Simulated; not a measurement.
**Run report: CH7BrGe, geometry relaxation**

The run: geometry relaxation of CH7BrGe. Method and program: RKS PBE0-D4/def2-SVP.

The input holds or restrains some coordinates. Figures and captions count atoms from 1; the log counts them from 0 in places.

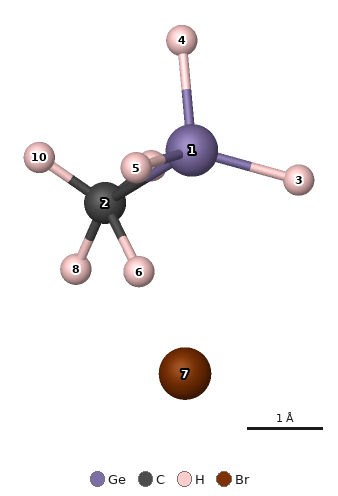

Figure 1. The structure as given in the input (ball-and-stick view, seen at a tilt; atoms are numbered from 1 in the order of the input). Sticks mark near contacts. Bond lengths as drawn: C–Ge 2.21 Å, C–H 1.09 to 1.32 Å and Ge–H 1.49 to 1.53 Å.

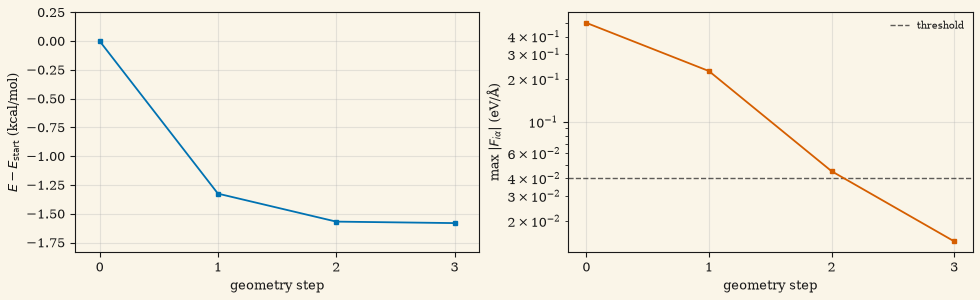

Figure 2. Progress of the restrained relaxation, step by step (the first geometry is step 0 here and step 1 in the log).

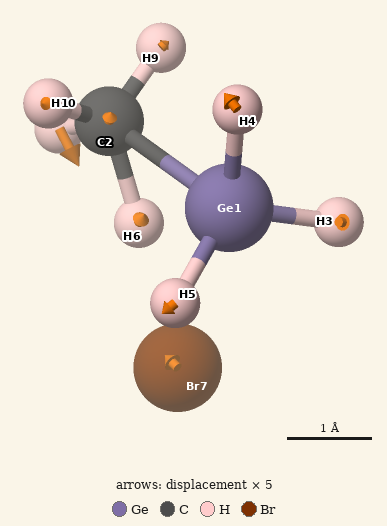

Figure 3. The starting structure with the displacements as orange arrows, magnified 5 times (ball-and-stick view, seen at a tilt). The two geometries are laid on each other by the best rigid fit. H8 moves most after the best rigid fit: 0.10 Å. By element the largest moves are H 0.10 Å, Br 0.05 Å, C 0.03 Å, Ge 0.01 Å. Among the contacts that change: Ge1–H3 1.490 → 1.521 Å, Ge1–H4 1.529 → 1.556 Å, C2–H10 1.091 → 1.099 Å, C2–H8 1.099 → 1.106 Å. Among the angles that change: Ge1–C2–H8 144.5° → 137.1°, H6–C2–H8 81.5° → 75.7°, C2–Ge1–H4 93.4° → 90.2°. After 3 geometry steps the energy has fallen by 1.58 kcal/mol. The largest force component left free by the constraints goes from 0.5 to 0.014 eV/Å. (Atoms are counted from 1 in the order of the input.)

The input that produced these results follows, with the program's output.

### Input file
```yaml
crystal:
  periodic: [false, false, false]
  atoms:
    - {symbol: Ge, position_ang: [-0.664100, 0.924500, -0.237600]}
    - {symbol: C, position_ang: [0.294400, -0.840300, 0.690800]}
    - {symbol: H, position_ang: [-1.459300, 0.527300, -1.433200]}
    - {symbol: H, position_ang: [-1.618100, 1.139500, 0.938200]}
    - {symbol: H, position_ang: [0.281900, 2.073100, -0.302800]}
    - {symbol: H, position_ang: [0.740100, -0.472300, -0.492900]}
    - {symbol: Br, position_ang: [1.424400, -0.001800, -2.181000]}
    - {symbol: H, position_ang: [1.062800, -1.615400, 0.557900]}
    - {symbol: H, position_ang: [-0.631700, -1.396400, 0.841400]}
    - {symbol: H, position_ang: [0.569600, -0.338300, 1.619200]}
basis:
  gaussian: {orbitals: def2-SVP}
hamiltonian: {xc: pbe0, dispersion: d4}
relax: {f_tol: 0.04, max_steps: 150, escape_saddle: false, constraints: [{distance: [0, 6]}, {distance: [1, 5]}, {distance: [0, 1]}, {distance: [5, 6]}]}
```

Launch command:
```bash
dft run in.yaml --threads 8 --pin off --events-out ev --progress --plain --max-ram 19148MiB
```

### What the program printed
```
Functional definition: PBE0
  name "PBE0"
  cite "Adamo & Barone, J. Chem. Phys. 110, 6158 (1999) doi:10.1063/1.478522"
  cite "Perdew, Burke & Ernzerhof, Phys. Rev. Lett. 77, 3865 (1996) doi:10.1103/PhysRevLett.77.3865"
  parent pbe
  parameter a = 0.25
  parameter kappa = 0.804
  parameter beta = 0.06672455060314922
  exchange = (1 - a)*pbe_x(kappa = kappa, mu = beta*pi^2/3) + a*exact_x
  correlation = pbe_c(beta = beta)
1221 factors; integrals over basis functions are off by at most 3.2e-4 eV
mean field evaluation 1: about -127677.6727 eV, gradient 3.8e1 eV
mean field evaluation 2: about -127676.6982 eV, gradient 4.2e1 eV
mean field evaluation 4: about -127680.8581 eV, gradient 1.6e0 eV
mean field evaluation 8: about -127680.8720 eV, gradient 1.1e-1 eV
mean field -127680.87205552 eV, -4692.1855028368 hartree, gradient 3.2e-5 eV, S^2 0.000000; 0 other end points of the search recorded, 0 dependent functions left out
the calculation of the forces begins
reference -127680.87208248 eV, -4692.1855038276 hartree; 40, 40 occupied and 73, 73 virtual orbitals, 1221 factors
relax step   1: F+E_penalty+E_count = -127681.03543185 eV  Δ(F+E_penalty+E_count) = +0.000e0 eV  max|allowed force component| = 4.998e-1 eV/Å  Δτ_max = 0.0000 Å  (25 SCF iters, accepted)
  distance Ge 0 - Br 6 held at 2.999445 Å   reaction = -2.0167e-1 eV/Å
  distance C 1 - H 5 held at 1.317277 Å   reaction = -3.9026e-1 eV/Å
  distance Ge 0 - C 1 held at 2.212503 Å   reaction = +7.5047e-1 eV/Å
  distance H 5 - Br 6 held at 1.881308 Å   reaction = +3.5065e-1 eV/Å
these checks for a lower state are left out or cut short: starts, cluster_reference, orbital_swaps, neighbouring_geometries, increment
1221 factors; integrals over basis functions are off by at most 3.3e-4 eV
mean field evaluation 16: about -127680.8880 eV, gradient 4.3e0 eV
mean field -127680.92892246 eV, -4692.1875926584 hartree, gradient 6.5e-5 eV, S^2 0.000000; 0 other end points of the search recorded, 0 dependent functions left out
the calculation of the forces begins
reference -127680.92894948 eV, -4692.1875936512 hartree; 40, 40 occupied and 73, 73 virtual orbitals, 1221 factors
relax step   2: F+E_penalty+E_count = -127681.09288977 eV  Δ(F+E_penalty+E_count) = -5.746e-2 eV  max|allowed force component| = 2.285e-1 eV/Å  Δτ_max = 0.1070 Å  (24 SCF iters, accepted)
  distance Ge 0 - Br 6 held at 2.999445 Å   reaction = -3.0915e-1 eV/Å
  distance C 1 - H 5 held at 1.317277 Å   reaction = -2.6214e-1 eV/Å
  distance Ge 0 - C 1 held at 2.212503 Å   reaction = +5.9850e-1 eV/Å
  distance H 5 - Br 6 held at 1.881308 Å   reaction = +4.4332e-1 eV/Å
these checks for a lower state are left out or cut short: starts, cluster_reference, orbital_swaps, neighbouring_geometries, increment
1221 factors; integrals over basis functions are off by at most 3.3e-4 eV
mean field -127680.93964040 eV, -4692.1879865354 hartree, gradient 5.0e-5 eV, S^2 0.000000; 0 other end points of the search recorded, 0 dependent functions left out
the calculation of the forces begins
reference -127680.93966740 eV, -4692.1879875276 hartree; 40, 40 occupied and 73, 73 virtual orbitals, 1221 factors
relax step   3: F+E_penalty+E_count = -127681.10343104 eV  Δ(F+E_penalty+E_count) = -1.054e-2 eV  max|allowed force component| = 4.502e-2 eV/Å  Δτ_max = 0.0481 Å  (24 SCF iters, accepted)
  distance Ge 0 - Br 6 held at 2.999445 Å   reaction = -3.1408e-1 eV/Å
  distance C 1 - H 5 held at 1.317277 Å   reaction = -2.5357e-1 eV/Å
  distance Ge 0 - C 1 held at 2.212503 Å   reaction = +5.9682e-1 eV/Å
  distance H 5 - Br 6 held at 1.881308 Å   reaction = +4.8338e-1 eV/Å
these checks for a lower state are left out or cut short: starts, cluster_reference, orbital_swaps, neighbouring_geometries, increment
1221 factors; integrals over basis functions are off by at most 3.3e-4 eV
mean field -127680.94019524 eV, -4692.1880069254 hartree, gradient 1.9e-5 eV, S^2 0.000000; 0 other end points of the search recorded, 0 dependent functions left out
the calculation of the forces begins
reference -127680.94022225 eV, -4692.1880079180 hartree; 40, 40 occupied and 73, 73 virtual orbitals, 1221 factors
relax step   4: F+E_penalty+E_count = -127681.10398780 eV  Δ(F+E_penalty+E_count) = -5.568e-4 eV  max|allowed force component| = 1.441e-2 eV/Å  Δτ_max = 0.0107 Å  (23 SCF iters, accepted)
  distance Ge 0 - Br 6 held at 2.999445 Å   reaction = -3.2546e-1 eV/Å
  distance C 1 - H 5 held at 1.317277 Å   reaction = -2.3161e-1 eV/Å
  distance Ge 0 - C 1 held at 2.212503 Å   reaction = +6.0009e-1 eV/Å
  distance H 5 - Br 6 held at 1.881308 Å   reaction = +5.1152e-1 eV/Å
1221 factors; integrals over basis functions are off by at most 3.3e-4 eV
mean field evaluation 32: about -127680.9320 eV, gradient 7.7e-2 eV
mean field -127680.94019524 eV, -4692.1880069254 hartree, gradient 1.9e-5 eV, S^2 0.000000; 1 other end points of the search recorded, 0 dependent functions left out
the calculation of the forces begins
reference -127680.94022225 eV, -4692.1880079180 hartree; 40, 40 occupied and 73, 73 virtual orbitals, 1221 factors
Total energy: -127681.10401481 eV, -4692.1940271837 hartree
Atom 0 at    -0.661232     0.927987    -0.247327 Å, force     0.022715    -0.371841     0.471505 eV/Å
Atom 1 at     0.273514    -0.832447     0.713031 Å, force    -0.335903     0.412259    -0.044288 eV/Å
Atom 2 at    -1.469296     0.500976    -1.463297 Å, force     0.003012     0.001576     0.001998 eV/Å
Atom 3 at    -1.607948     1.099678     0.975418 Å, force     0.002037    -0.001703    -0.001332 eV/Å
Atom 4 at     0.321210     2.088128    -0.299629 Å, force    -0.001928    -0.003260    -0.000925 eV/Å
Atom 5 at     0.710490    -0.455287    -0.471038 Å, force     0.273059     0.174671    -0.658458 eV/Å
Atom 6 at     1.440395    -0.041901    -2.154983 Å, force     0.028058    -0.221971     0.258694 eV/Å
Atom 7 at     1.071320    -1.558965     0.471248 Å, force    -0.003474     0.006659    -0.003050 eV/Å
Atom 8 at    -0.654236    -1.407129     0.839382 Å, force     0.010062     0.005015    -0.009732 eV/Å
Atom 9 at     0.575784    -0.321141     1.637196 Å, force     0.002362    -0.001404    -0.014412 eV/Å
Dipole moment:    -0.608899    -0.002857     0.938646 e Å
```

### Trajectory as extended XYZ (Å, eV, eV/Å), 4 frames, from step=1 to step=4
```
10
Properties=species:S:1:pos:R:3:forces:R:3 step=1 energy=-127681.03543
Ge   -0.6641    0.9245   -0.2376    0.1998  -0.5828   0.4660
C     0.2944   -0.8403    0.6908   -0.4837   0.4600   0.1313
H    -1.4593    0.5273   -1.4332   -0.2992  -0.2497  -0.4998
H    -1.6181    1.1395    0.9382   -0.2006  -0.0997   0.4445
H     0.2819    2.0731   -0.3028    0.4722   0.4337  -0.0016
H     0.7401   -0.4723   -0.4929    0.2482   0.1397  -0.5727
Br    1.4244   -0.0018   -2.1810    0.0629  -0.2792   0.2814
H     1.0628   -1.6154    0.5579    0.2174   0.0299  -0.3771
H    -0.6317   -1.3964    0.8414   -0.3422  -0.1320  -0.0870
H     0.5696   -0.3383    1.6192    0.1252   0.2800   0.2151
10
Properties=species:S:1:pos:R:3:forces:R:3 step=2 energy=-127681.09289
Ge   -0.6664    0.9418   -0.2586    0.0856  -0.5811   0.6611
C     0.2637   -0.8177    0.7080   -0.1648   0.1737   0.0170
H    -1.4589    0.4937   -1.4717   -0.0761   0.0368  -0.0443
H    -1.5824    1.0565    0.9954   -0.0550   0.1356  -0.1015
H     0.3324    2.0820   -0.3080   -0.0103   0.0952  -0.0013
H     0.7068   -0.4470   -0.4759    0.2474   0.1557  -0.5931
Br    1.4383   -0.0349   -2.1594    0.0343  -0.2163   0.2406
H     1.0598   -1.5551    0.4819   -0.0407   0.0724  -0.0356
H    -0.6581   -1.3988    0.8479   -0.0359   0.0405  -0.0885
H     0.5649   -0.3206    1.6403    0.0155   0.0875  -0.0545
10
Properties=species:S:1:pos:R:3:forces:R:3 step=3 energy=-127681.10343
Ge   -0.6623    0.9295   -0.2477    0.0352  -0.3994   0.4882
C     0.2742   -0.8313    0.7101   -0.3274   0.3777  -0.0075
H    -1.4677    0.4990   -1.4637   -0.0074   0.0073  -0.0004
H    -1.6063    1.0951    0.9796    0.0104   0.0068  -0.0259
H     0.3229    2.0867   -0.3001   -0.0057   0.0078   0.0010
H     0.7141   -0.4571   -0.4738    0.2565   0.1782  -0.6393
Br    1.4383   -0.0366   -2.1584    0.0343  -0.2273   0.2565
H     1.0705   -1.5649    0.4800   -0.0259   0.0450  -0.0203
H    -0.6560   -1.4023    0.8388    0.0190   0.0059  -0.0239
H     0.5723   -0.3181    1.6352    0.0109  -0.0018  -0.0284
10
Properties=species:S:1:pos:R:3:forces:R:3 step=4 energy=-127681.10399
Ge   -0.6612    0.9280   -0.2473    0.0227  -0.3718   0.4715
C     0.2735   -0.8324    0.7130   -0.3359   0.4123  -0.0443
H    -1.4693    0.5010   -1.4633    0.0030   0.0016   0.0020
H    -1.6079    1.0997    0.9754    0.0020  -0.0017  -0.0013
H     0.3212    2.0881   -0.2996   -0.0019  -0.0033  -0.0009
H     0.7105   -0.4553   -0.4710    0.2731   0.1747  -0.6585
Br    1.4404   -0.0419   -2.1550    0.0281  -0.2220   0.2587
H     1.0713   -1.5590    0.4712   -0.0035   0.0067  -0.0031
H    -0.6542   -1.4071    0.8394    0.0101   0.0050  -0.0097
H     0.5758   -0.3211    1.6372    0.0024  -0.0014  -0.0144
```

### Summary

```json
{"quantity": "outcome", "value": "converged under the restraints of the input"}
{"quantity": "total energy", "value": "−127681.1040 eV"}
{"quantity": "mean-field energy", "value": "−127680.9402 eV"}
{"quantity": "dispersion energy", "value": "−0.1638 eV"}
{"quantity": "SCF solution under orbital rotations", "value": "stable"}
{"quantity": "largest force (length of the vector) at the end, held atoms and coordinates included", "value": "0.734 eV/Å"}
{"quantity": "dipole moment", "value": "5.37 D"}
{"quantity": "hardware", "value": "8 threads of Arm Neoverse V1, 23 GiB of memory available, shared host"}
{"quantity": "wall time", "value": "8.5 s (CPU time 39 s)"}
{"quantity": "peak memory", "value": "0.31 GiB"}
```
